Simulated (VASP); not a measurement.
**Dielectric calculation, with input and output: In₂Si₂O₇ (part 1 of 2)**

- system: In₂Si₂O₇ (C2/m, 11 atoms in the cell)
- method: Kohn-Sham DFT of a periodic cell, PBEsol, VASP PAW PBE potentials, recommended, no spin polarisation (VASP 6.6.1)

The structure derives from an entry of the Crystallography Open Database. It belongs to a series of runs on one base structure; here: grid = ENCUT=300 k=2x2x3 EDIFF=1e-08 PREC=Accurate LREAL=False SIGMA=0.01.

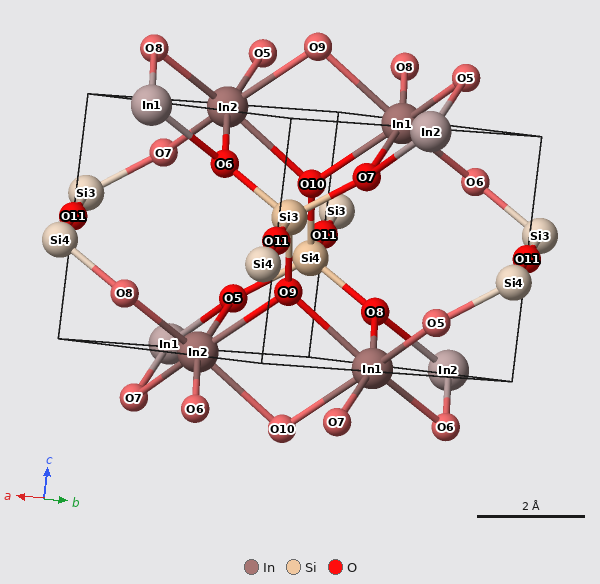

The structure (ball-and-stick view of the cell of the calculation, seen at an oblique angle; neighbours outside the cell are drawn fainter; atoms are numbered from 1 in the order of the input). An atom can appear more than once, as a periodic image. Near neighbours in the periodic cell (some may lie outside the picture): In has 6 O at 2.11 to 2.25 Å; Si has 4 O at 1.61 to 1.64 Å; O has 2 In at 2.11 to 2.25 Å and 1 Si at 1.62 to 1.64 Å; O has 2 Si at 1.61 Å.

INCAR
```
SYSTEM = In2Si2O7
PREC     = Accurate       ! precision mode
ENCUT    = 300            ! plane-wave cutoff, eV
EDIFF    = 1E-8           ! SCF threshold, eV
ISMEAR   = 0              ! smearing method
SIGMA    = 0.01           ! smearing width, eV
LREAL    = .False.        ! projectors in reciprocal space
LASPH    = .True.         ! aspherical terms in the spheres
NELM     = 100            ! most SCF steps
ALGO     = Normal         ! electronic algorithm
ISIF     = 2              ! what is computed and relaxed
LWAVE    = .False.        ! write WAVECAR
LCHARG   = .False.        ! write CHGCAR
GGA      = PS             ! functional
LEPSILON = .True.         ! dielectric tensor by DFPT
```

KPOINTS
```
regular mesh
0
Gamma
  2 2 3
  0 0 0
```

POSCAR
```
In2Si2O7
1.0
    3.3130000000     -4.3020000000      0.0000000000
    3.3130000000      4.3020000000      0.0000000000
   -1.0540412082      0.0000000000      4.5874661995
In Si O
2 2 7
Direct
    0.3077100000      0.6922900000      0.0000000000
    0.6922900000      0.3077100000      0.0000000000
    0.7797000000      0.7797000000      0.5899000000
    0.2203000000      0.2203000000      0.4101000000
    0.3912000000      0.0784000000      0.2183000000
    0.9216000000      0.6088000000      0.7817000000
    0.6088000000      0.9216000000      0.7817000000
    0.0784000000      0.3912000000      0.2183000000
    0.6098000000      0.6098000000      0.2823000000
    0.3902000000      0.3902000000      0.7177000000
    0.0000000000      0.0000000000      0.5000000000
```

Launched with:
```bash
cat potpaw_PBE.64/In_d/POTCAR potpaw_PBE.64/Si/POTCAR potpaw_PBE.64/O/POTCAR > POTCAR
mpirun -np 1 vasp_std > vasp.out
```

OSZICAR
```
N       E                     dE             d eps       ncg     rms          rms(c)
DAV:   1     0.764345757241E+03    0.76435E+03   -0.27272E+04   558   0.140E+03
DAV:   2     0.167807906670E+02   -0.74756E+03   -0.71946E+03   619   0.428E+02
DAV:   3    -0.845318530312E+02   -0.10131E+03   -0.10006E+03   641   0.180E+02
DAV:   4    -0.889182036571E+02   -0.43864E+01   -0.43638E+01   688   0.416E+01
DAV:   5    -0.890915174258E+02   -0.17331E+00   -0.17321E+00   752   0.721E+00    0.238E+01
DAV:   6    -0.806336791755E+02    0.84578E+01   -0.28441E+01   883   0.594E+01    0.153E+01
DAV:   7    -0.804979641172E+02    0.13572E+00   -0.28479E+00   694   0.895E+00    0.543E+00
DAV:   8    -0.804053354346E+02    0.92629E-01   -0.19382E-01   720   0.274E+00    0.265E+00
DAV:   9    -0.803846754036E+02    0.20660E-01   -0.42615E-02   800   0.207E+00    0.432E-01
DAV:  10    -0.803856606946E+02   -0.98529E-03   -0.72013E-03   736   0.673E-01    0.416E-01
[... 162 further cycles ...]
RMM:  12    -0.898020753851E+00    0.25477E-05    0.37380E-06  1033   0.129E-03    0.156E-02
RMM:  13    -0.898019335757E+00    0.14181E-05   -0.78731E-09  1069   0.108E-03    0.110E-02
RMM:  14    -0.898018369753E+00    0.96600E-06    0.10159E-06  1100   0.706E-04    0.750E-03
RMM:  15    -0.898016403734E+00    0.19660E-05    0.16628E-07  1107   0.636E-04    0.413E-03
RMM:  16    -0.898015127266E+00    0.12765E-05    0.54196E-07  1137   0.663E-04    0.156E-03
RMM:  17    -0.898014297757E+00    0.82951E-06    0.50004E-07  1113   0.534E-04    0.404E-04
RMM:  18    -0.898013845646E+00    0.45211E-06    0.11775E-06  1092   0.485E-04    0.123E-04
RMM:  19    -0.898013751864E+00    0.93782E-07    0.30576E-07  1110   0.472E-04    0.255E-05
RMM:  20    -0.898013689120E+00    0.62744E-07    0.24076E-07  1117   0.463E-04    0.230E-05
RMM:  21    -0.898013696259E+00   -0.71388E-08    0.29269E-07  1124   0.460E-04    0.358E-06
```

Parts of OUTCAR
```
SYSTEM = In2Si2O7
   PREC = Accurate
   ENCUT = 300
   EDIFF = 1E-8
   ISMEAR = 0
   LREAL = .False.
   LASPH = .True.
   NELM = 100
   ISIF = 2
   GGA = PS
   LEPSILON = .True.

 Found      6 irreducible k-points:

 Following reciprocal coordinates:
            Coordinates               Weight
  0.000000  0.000000  0.000000      1.000000
  0.500000  0.000000  0.000000      2.000000
  0.500000  0.500000  0.000000      1.000000
  0.000000  0.000000  0.333333      2.000000
  0.500000  0.000000  0.333333      4.000000
  0.500000  0.500000  0.333333      2.000000
   k-points           NKPTS =      6   k-points in BZ     NKDIM =      6   number of bands    NBANDS=     45
   number of dos      NEDOS =    301   number of ions     NIONS =     11
   total plane-waves  NPLWV =  28672
   dimension x,y,z NGX =    32 NGY =   32 NGZ =   28
   dimension x,y,z NGXF=    64 NGYF=   64 NGZF=   56
   ions per type =               2   2   7
   NGX,Y,Z   is equivalent  to a cutoff of   9.80,  9.80,  9.89 a.u.
   NGXF,Y,Z  is equivalent  to a cutoff of  19.59, 19.59, 19.78 a.u.
 SYSTEM =  In2Si2O7
   PREC   = accura    normal or accurate (medium, high low for compatibility)
   ISTART =      0    job   : 0-new  1-cont  2-samecut
   ICHARG =      2    charge: 1-file 2-atom 10-const
   ISPIN  =      1    spin polarized calculation?
   LNONCOLLINEAR =      F non collinear calculations
   LSORBIT =      F    spin-orbit coupling
   LASPH  =      T    aspherical Exc in radial PAW
   ENCUT  =  300.0 eV  22.05 Ry    4.70 a.u.   7.67  7.67  6.65*2*pi/ulx,y,z
   NELM   =    100;   NELMIN=  2; NELMDL= -5     # of ELM steps
   EDIFF  = 0.1E-07   stopping-criterion for ELM
   LREAL  =      F    real-space projection
   EDIFFG = 0.1E-06   stopping-criterion for IOM
   NSW    =      0    number of steps for IOM
   IBRION =     -1    ionic relax: 0-MD 1-quasi-New 2-CG
   NFREE  =      0    steps in history (QN), initial steepest desc. (CG)
   ISIF   =      2    stress and relaxation
   ISYM   =      2    0-nonsym 1-usesym 2-fastsym
   POTIM  = 0.5000    time-step for ionic-motion
   TEBEG  =    0.0;   TEEND  =   0.0 temperature during run
   PSTRESS=    0.0 pullay stress
   NELECT =      76.0000    total number of electrons
   NUPDOWN=      -1.0000    fix difference up-down
   EMIN   =  10.00;   EMAX   =-10.00  energy-range for DOS
   EFERMI =   0.00;   METHOD = LEGACY
   ISMEAR =     0;   SIGMA  =   0.01  broadening in eV -4-tet -1-fermi 0-gaus
   EFERMI_NEDOS =   21; number of points for ismear=-14 and -15
   IALGO  =     38    algorithm
   IMIX   =      4    mixing-type and parameters
     AMIX     =   0.40;   BMIX     =  1.00
     AMIX_MAG =   1.60;   BMIX_MAG =  1.00
  volume/ion in A,a.u.               =      11.89        80.22
  Fermi-wavevector in a.u.,A,eV,Ry     =   1.366201  2.581745 25.395328  1.866504
  Thomas-Fermi vector in A             =   2.492362
   LORBIT       =      0    0 simple, 1 ext, 2 COOP (PROOUT), +10 PAW based schemes
   GGA     = PS    functional components
   LHFCALC =     F    Hartree Fock is set to
   AEXX    =    0.0000 exact exchange contribution
   IVDW    =     0    specifies the selected vdW correction
   LEPSILON=     T    determine dielectric tensor
   LRPA    =     F    only Hartree local field effects (RPA)
 non-spin polarized calculation
 Gauss-broadening in eV      SIGMA  =   0.01
  energy-cutoff  :      300.00
  volume of cell :      130.77
 maximum number of plane-waves:      1569
 NGX is ok and might be reduce to    32
   NGX = 15   NGY = 15   NGZ = 13

--------------------------------------- Ionic step        1  -------------------------------------------

 number of electron      75.9999934 magnetization

 E-fermi :   3.8866     XC(G=0): -10.7791     alpha+bet :-12.8465

 val. band max:        3.8371150130   @ k =   0.0000   0.0000   0.3333
 cond. band min:       6.8344130468   @ k =   0.0000   0.0000   0.0000
 fundamental gap:      2.9972980338
 Fermi energy:         3.8865857207

 k-point     1 :       0.0000    0.0000    0.0000
  band No.  band energies     occupation
      1     -15.2520      2.00000
      2     -13.9345      2.00000
      3     -13.6943      2.00000
      4     -13.3325      2.00000
      5     -13.2130      2.00000
      6     -13.1523      2.00000
      7     -13.0972      2.00000
      8      -8.2436      2.00000
      9      -8.0980      2.00000
     10      -8.0958      2.00000
     11      -8.0870      2.00000
     12      -8.0457      2.00000
     13      -8.0302      2.00000
     14      -7.9819      2.00000
     15      -7.9368      2.00000
     16      -7.9304      2.00000
     17      -7.7566      2.00000
     18      -3.4773      2.00000
     19      -3.0950      2.00000
     20      -1.6606      2.00000
     21      -0.6524      2.00000
     22      -0.6168      2.00000
     23      -0.1942      2.00000
     24       0.3261      2.00000
     25       0.3399      2.00000
     26       0.9537      2.00000
     27       1.0995      2.00000
     28       1.1665      2.00000
     29       1.9655      2.00000
     30       1.9697      2.00000
     31       2.2923      2.00000
     32       2.5599      2.00000
     33       2.6368      2.00000
     34       2.8504      2.00000
     35       3.0862      2.00000
     36       3.3450      2.00000
     37       3.4495      2.00000
     38       3.8348      2.00000
     39       6.8344      0.00000
     40      10.3687      0.00000
     41      11.7357      0.00000
     42      12.3101      0.00000
     43      12.4262      0.00000
     44      14.2328      0.00000
     45      14.2601      0.00000

 k-point     2 :       0.5000    0.0000    0.0000
  band No.  band energies     occupation
      1     -14.8957      2.00000
      2     -14.5680      2.00000
      3     -13.4874      2.00000
      4     -13.2748      2.00000
      5     -13.2222      2.00000
      6     -13.1574      2.00000
      7     -13.1129      2.00000
      8      -8.2568      2.00000
      9      -8.1820      2.00000
     10      -8.1435      2.00000
     11      -8.1182      2.00000
     12      -8.0913      2.00000
     13      -7.9631      2.00000
     14      -7.9308      2.00000
     15      -7.9032      2.00000
     16      -7.7938      2.00000
     17      -7.6924      2.00000
     18      -4.0426      2.00000
     19      -2.2534      2.00000
     20      -1.5647      2.00000
     21      -0.7354      2.00000
     22      -0.3994      2.00000
     23      -0.3671      2.00000
     24       0.1533      2.00000
     25       0.1851      2.00000
     26       0.6479      2.00000
     27       1.0378      2.00000
     28       1.4165      2.00000
     29       1.8589      2.00000
     30       1.9628      2.00000
     31       2.3041      2.00000
     32       2.5241      2.00000
     33       2.5932      2.00000
     34       2.6465      2.00000
     35       3.2692      2.00000
     36       3.3157      2.00000
     37       3.5033      2.00000
     38       3.7397      2.00000
     39       8.9973      0.00000
     40       9.2986      0.00000
     41      11.5343      0.00000
     42      12.5341      0.00000
     43      12.6243      0.00000
     44      13.4968      0.00000
     45      13.7245      0.00000

 k-point     3 :       0.5000    0.5000    0.0000
  band No.  band energies     occupation
      1     -14.9861      2.00000
      2     -14.0668      2.00000
      3     -13.6181      2.00000
      4     -13.5418      2.00000
      5     -13.3384      2.00000
      6     -13.2521      2.00000
      7     -12.9924      2.00000
      8      -8.2423      2.00000
      9      -8.1698      2.00000
     10      -8.1695      2.00000
     11      -8.1513      2.00000
     12      -8.1054      2.00000
     13      -7.9809      2.00000
     14      -7.9245      2.00000
     15      -7.8226      2.00000
     16      -7.6973      2.00000
     17      -7.6795      2.00000
     18      -3.8128      2.00000
     19      -2.0820      2.00000
     20      -1.2486      2.00000
     21      -1.1270      2.00000
     22      -1.0704      2.00000
     23      -0.4411      2.00000
     24       0.1941      2.00000
     25       0.2989      2.00000
     26       0.5842      2.00000
     27       1.0869      2.00000
     28       1.3347      2.00000
     29       1.8097      2.00000
     30       1.9630      2.00000
     31       2.1991      2.00000
     32       2.8133      2.00000
     33       2.9393      2.00000
     34       2.9677      2.00000
     35       3.0645      2.00000
     36       3.3646      2.00000
     37       3.5250      2.00000
     38       3.7575      2.00000
     39       9.4374      0.00000
     40       9.9688      0.00000
     41      11.1339      0.00000
     42      12.0008      0.00000
     43      12.5242      0.00000
     44      13.1809      0.00000
     45      13.9668      0.00000
```

Run time: the VASP run behind this (11 atoms in its input) took 5.5 min of wall time on one MPI rank of Intel Xeon Platinum 8259CL (Skylake/Cascade Lake). The host was shared with other jobs.
